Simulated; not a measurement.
# Bands of KZnF₃ along high-symmetry lines

KZnF₃ in the cubic space group Pm3̄m, with a = 4.050 Å. The bands below were computed with r²SCAN (a plane-wave cutoff of 500 eV and 6 × 6 × 6 k-points). Dots are the computed points. Zero is the top of the valence band.

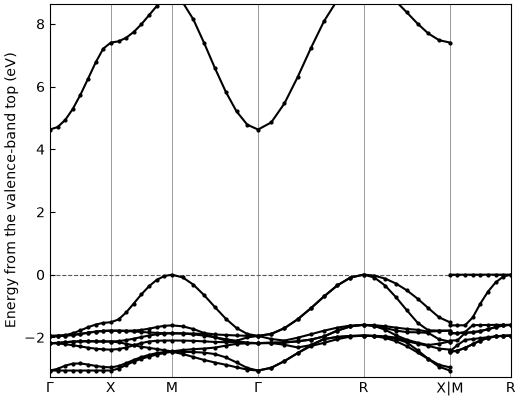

## Read from the plot

1. Where on the path is the highest filled state?
2. Where is the bottom of the conduction band?
3. Is the gap on this path direct, and how large is it?

## Answers

1. At R. Another maximum, between R and M (about 37 % of the way from R), lies only 1 meV lower.
2. At Γ.
3. Indirect, 4.63 eV; the smallest vertical gap is 6.58 eV.

Run time: 3.5 s on 4 threads of Intel Xeon at 2.70GHz, shared host (SCF and bands, r2SCAN, KZnF3, 5 atoms, k-mesh 6×6×6, cutoff 500 eV).
